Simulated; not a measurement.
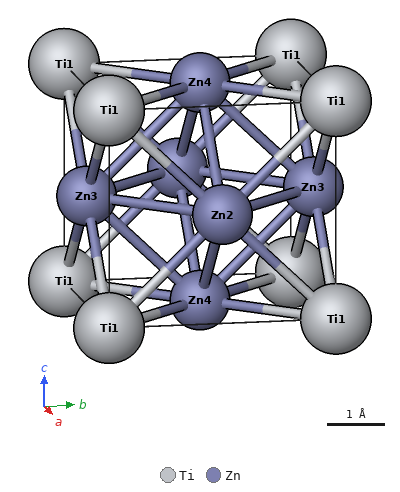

The input geometry (ball-and-stick view of the cell of the calculation, seen slightly off an axis; atoms are numbered from 1 in the order of the input).

**Single-point calculation, with input and output: TiZn3**

- system: TiZn3 (P4/mmm, 4 atoms in the cell)
- method: DFT PBE, scalar-relativistic, plane waves, PAW, no spin polarisation

The structure derives from an entry of the Crystallography Open Database. Figures and captions count atoms from 1; the log counts them from 0 in places.

**Output**
```
Engine: dft, aarch64-unknown-linux-gnu
Pseudopotentials: kind: paw
Pseudopotential: Ti, paw, valence charge 12, recommended cutoff 420 eV (normal), Ti.paw
Pseudopotential: Zn, paw, valence charge 12, recommended cutoff 420 eV (normal), Zn.paw
Functional definition: PBE
  parameter kappa = 0.804
  parameter beta = 0.06672455060314922
  exchange = pbe_x(kappa = kappa, mu = beta*pi^2/3)
  correlation = pbe_c(beta = beta)
Crystal: 4 atoms, lattice volume = 65.223 Å³
Basis set: ecut = 520 eV, 1775 PW (Γ), exchange–correlation on 64×64×60 points (8 copies of the dense FFT grid, shifted against one another)
Bands: 29, of which v1, the nominal top of the filled ones, is band 24 counted from 1 (23 counted from 0)
Symmetry: 16 space group operations
Space group: P4/mmm (ITA 123), of the structure as read, at distance tolerance 4.0e-5 Å
k-points: 126 of 1000
Non-local potential: Ti, projectors of the file, l = 0: 3, l = 1: 2, l = 2: 3, l = 3: 1
Non-local potential: Zn, projectors of the file, l = 0: 2, l = 1: 2, l = 2: 3, l = 3: 1
PAW form: soft (Blöchl's): semilocal exchange-correlation on the pseudo side does not see the compensation charge
PAW one-centre angular grid: Ti, 590 points (default); XC on 64 Gauss nodes
PAW one-centre angular grid: Zn, 590 points (default); XC on 64 Gauss nodes
Initial density: superposition of atomic densities (neutral atoms: chi_scale 0, normalization atom), corrected by the library's trained network
Initial wavefunctions: pseudopotential atomic-orbital guess
Functional: x = pbe(κ = 0.804, μ = 0.2195149727645171), c = pbe(β = 0.06672455060314922)
SCF iter   1: F=—  HF=-12457.465929 eV  |F-HF|=—  |Δ(HF+E_count)|=         —  Δρ=7.54e-3  dr2=7.24e-2  ethr=1.77e-3  ⟨swp⟩=5.2  Hψ=16165  notcnv=0
preconditioner: auto → Kerker (q_TF=auto, 2.592 Å⁻¹)  [metal: Δε(μ)=0.002 eV  Ē_g=7.883 eV  σ=0.150 eV  W_gap=0.01  n_scr=18 (ndim 8)  ℏωp=29.1 eV  f_vac=0.000  D(μ)=3.36/eV (n_scr^D=26)]
SCF iter   2: F=—  HF=-12457.458183 eV  |F-HF|=—  |Δ(HF+E_count)|=   7.75e-3  Δρ=3.60e-3  dr2=1.92e-2  ethr=1.51e-4  ⟨swp⟩=1.4  Hψ=4722  notcnv=0
SCF iter   3: F=—  HF=-12457.455543 eV  |F-HF|=—  |Δ(HF+E_count)|=   2.64e-3  Δρ=4.64e-4  dr2=1.44e-4  ethr=4.00e-5  ⟨swp⟩=1.9  Hψ=3928  notcnv=0
SCF iter   4: F=—  HF=-12457.455566 eV  |F-HF|=—  |Δ(HF+E_count)|=   2.36e-5  Δρ=4.43e-4  dr2=9.50e-5  ethr=3.00e-7  ⟨swp⟩=2.0  Hψ=6616  notcnv=0
SCF iter   5: F=—  HF=-12457.455516 eV  |F-HF|=—  |Δ(HF+E_count)|=   4.97e-5  Δρ=1.12e-4  dr2=1.07e-5  ethr=1.98e-7  ⟨swp⟩=2.0  Hψ=5950  notcnv=0
SCF iter   6: F=—  HF=-12457.455472 eV  |F-HF|=—  |Δ(HF+E_count)|=   4.46e-5  Δρ=2.84e-5  dr2=7.78e-7  ethr=2.23e-8  ⟨swp⟩=2.0  Hψ=6050  notcnv=0
SCF iter   7: F=—  HF=-12457.455472 eV  |F-HF|=—  |Δ(HF+E_count)|=   1.07e-8  Δρ=2.81e-5  dr2=2.85e-7  ethr=2.08e-10  ⟨swp⟩=10.7  Hψ=28569  notcnv=0
SCF iter   8: F=-12457.455472 eV  HF=-12457.455472 eV  |F-HF|=7.75e-8  |Δ(HF+E_count)|=   9.00e-8  Δρ=7.34e-6  dr2=3.84e-8  ethr=2.08e-10  ⟨swp⟩=6.2  Hψ=25441  notcnv=0
SCF 1 converged in 8 iterations: F = -12457.455472 eV  dr2 = 3.84e-8
  greatest PAW one-centre occupation: 0.999 electrons in one spin orbital (limit 2), on the Ti atom at site 0 (counted from 0), in its partial waves of l = 0
SCF converged after 8 iterations
Free energy (F): -12457.455472 eV
Harris-Foulkes:  -12457.455472 eV  (|F-HF|=7.75e-8)
Internal energy: -12457.415957 eV  (E = F + TS)
E sigma→0 (E₀):  -12457.435714 eV
Entropy (-TS):   -0.039515 eV (-9.879 meV/atom)
Fermi energy:    10.701801 eV
--- Per-component energies (eV) ---
  E_band       = -30.112350
  E_kinetic    = 661.762708
  E_local      = -5500.304981  (includes V_loc(G=0)·N_el)
  E_nonlocal   = 1839.001650
  E_hartree    = 2295.859851
  E_xc         = -509.793119
  E_vxc        = -278.607706  (∫ρ·V_xc dr)
  E_paw        = -6520.468793  (= ΣΔE_a)
  E_vpaw       = -1343.688837  (= ΣTr[D̂ρ^β])
  E_aug_tail   = 0.000125  (compensation charges beyond the density's cutoff)
  E_ewald      = -4723.473396
  E_smearing   = -0.039515  (= −TS)
  E_closure    = 0.000000  (closes the sum)
  Σ components = -12457.455472   (vs F -12457.455472, Δ=0.00e0)
--- Forces (eV/Å), atoms counted from 1 ---
  atom   1  Ti    -0.00000000     0.00000000     0.00000000
  atom   2  Zn     0.00000000     0.00000000     0.00000000
  atom   3  Zn     0.00000000     0.00000000     0.00000000
  atom   4  Zn     0.00000000     0.00000000     0.00000000
  max |Σ_I F_I| component: 2.76e-29 eV/Å
--- Stress (GPa, compression-positive) ---
       -6.703318       0.000000       0.000000
        0.000000      -6.703318       0.000000
        0.000000       0.000000      -6.031721
  P = ⅓ Tr σ = -6.4795 GPa (-64.795 kbar)
--- Band table (eV; the first three rows and the last of 126) ---
  k-point 0: bands = ["-46.2447", "-22.5060", "-22.5060", "-22.4791", "1.9241", "3.2935", "3.4181", "3.4181", "3.4429", "3.4672", "3.5111", "3.9990", "3.9990", "4.0343", "4.2121", "4.2418", "4.4063", "4.4481", "4.4699", "4.4699", "9.7661", "10.0642", "10.7647", "10.7647", "11.3886", "11.9788", "12.0567", "12.0567", "15.3229"]
  k-point 1: bands = ["-46.2446", "-22.5059", "-22.5059", "-22.4809", "2.0265", "3.3162", "3.4350", "3.4350", "3.4538", "3.4942", "3.5228", "4.0011", "4.0011", "4.0246", "4.2135", "4.2286", "4.3944", "4.4349", "4.4349", "4.4481", "9.5140", "9.8033", "10.7050", "10.7050", "11.4708", "11.9787", "12.1992", "12.1992", "15.1794"]
  k-point 2: bands = ["-46.2444", "-22.5057", "-22.5057", "-22.4854", "2.3271", "3.3812", "3.4844", "3.4855", "3.4855", "3.5551", "3.5693", "3.9973", "4.0052", "4.0052", "4.1928", "4.2165", "4.3399", "4.3399", "4.3597", "4.4482", "8.3426", "9.9110", "10.5648", "10.5648", "11.6716", "11.9784", "12.5975", "12.5975", "14.7556"]
  k-point 125: bands = ["-46.2431", "-22.5142", "-22.5142", "-22.4940", "3.3616", "3.3616", "3.3741", "3.4044", "3.7719", "3.8397", "3.8397", "4.0024", "4.0367", "4.0367", "4.0890", "4.1279", "4.4009", "4.4009", "4.4233", "8.2477", "8.2477", "8.3724", "8.5490", "9.3421", "9.3421", "9.4579", "12.3173", "12.4075", "13.9955"]
```

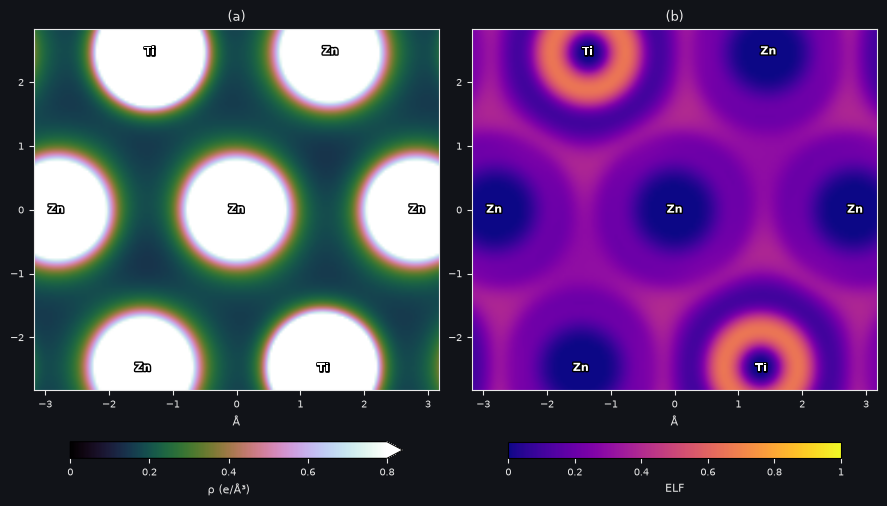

(a) valence charge density (pseudo); (b) ELF on the (111) plane of the conventional cell. The section cuts through Ti and Zn sites. Ti–Zn (2.83 Å): ρ is about 0.19 e/Å³ halfway; the ELF is about 0.25 at the midpoint (no localised pair between them). Zn–Zn (2.83 Å): ρ is about 0.19 e/Å³ halfway; the ELF is about 0.30 at the midpoint; no localised pair between them. Ti–Zn (2.88 Å): ρ at the midpoint is about 0.18 e/Å³; the ELF is about 0.30 at the midpoint (no shared electron pair). Zn–Zn (2.88 Å): ρ at the midpoint is about 0.18 e/Å³; the ELF is about 0.30 at the midpoint; no shared electron pair. Away from the nuclei the density in this plane falls to 0.15 e/Å³ at its lowest. The strong features right at Ti lie inside the PAW spheres (semicore, d or f shells) and say nothing about bonding. Core electrons are frozen (PAW), so the fields are smoothed inside the atomic spheres.

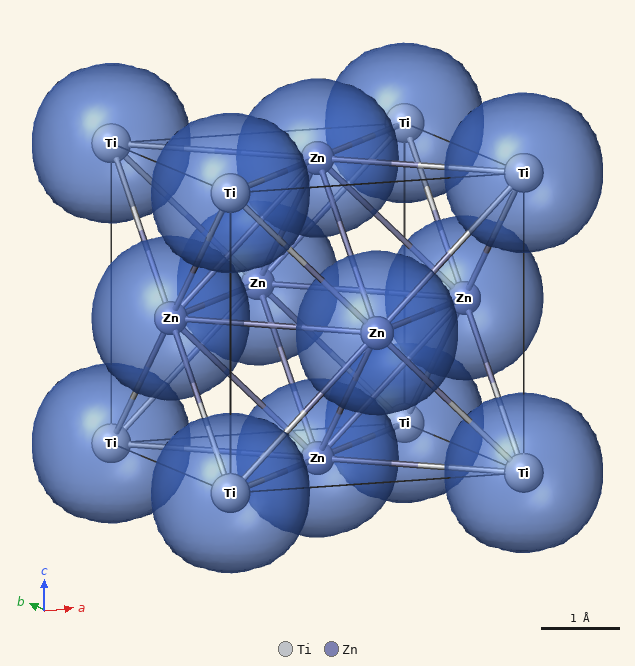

Isosurface of the valence electron density at 0.3 e/Å³ (blue), seen slightly off an axis. Sticks mark near contacts. The outline is the cell set on symmetry axes. At this value the density breaks into separate islands; it holds about 80 % of the electrons treated as valence (semicore included). It is pinched off along the Ti–Zn (2.83 Å), Zn–Zn (2.83 Å), Ti–Zn (2.88 Å) and Zn–Zn (2.88 Å) contacts. On the grid the lowest density along these lines, outside the cores, is 0.19 e/Å³ (Ti–Zn, 2.83 Å), 0.19 e/Å³ (Zn–Zn, 2.83 Å), 0.18 e/Å³ (Ti–Zn, 2.88 Å) and 0.18 e/Å³ (Zn–Zn, 2.88 Å).

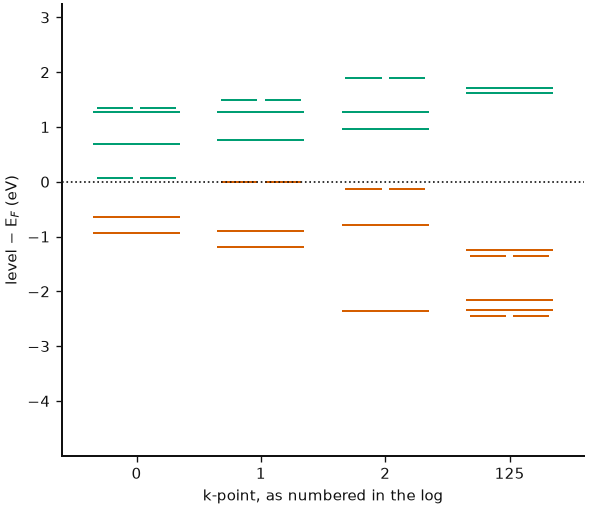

Kohn–Sham levels near the Fermi level (dotted) at the few k-points that the log prints; levels within 0.02 eV of each other stand side by side. The system is metallic on the full mesh.

The run was set up as follows.

**Input**
```yaml
crystal:
  lattice:
    - [4.0782975174, 0.0, 0.0]
    - [0.0, 4.0782975174, 0.0]
    - [0.0, 0.0, 3.9214399206]
  atoms:
    - { symbol: Ti, position: [0.0, 0.0, 0.0] }
    - { symbol: Zn, position: [0.0, 0.5, 0.5] }
    - { symbol: Zn, position: [0.5, 0.0, 0.5] }
    - { symbol: Zn, position: [0.5, 0.5, 0.0] }
basis:
  ecutwfc: 520.0
kpoints:
  mp_grid: { grid: [10, 10, 10] }
hamiltonian:
  xc: pbe
scf:
  occupations: { method: gaussian, width: 0.15 }
output:
  forces: true
  stress: true
  eigenvalues: true
  write_density: true
  write_potential: true
  elf: true
  volumetric_format: npy
```

Launched with:
```bash
dft run input.yaml --threads 4 --pin off --max-ram 8192MiB --backend cpu --events-out ev --progress --plain --runs-dir out
```

**Key numbers**

| quantity | value |
| --- | --- |
| outcome | converged |
| space group (tolerance 0.01 Å) | P4/mmm (123) |
| electrons treated | 48 |
| free energy | −12457.4555 eV |
| Fermi energy | 10.702 eV |
| gap on the k-point mesh | none (metallic) |
| pressure | −6.48 GPa |
| largest force (length of the vector) | under 0.001 eV/Å |
| hardware | 4 threads of Arm Neoverse V1, 24 GiB of memory available, shared host |
| wall time | 8.1 s (CPU time 31 s) |
| peak memory | 0.57 GiB |

**Remarks**

The cell is under a tension of 6.5 GPa at this level, so it is not at its equilibrium volume.
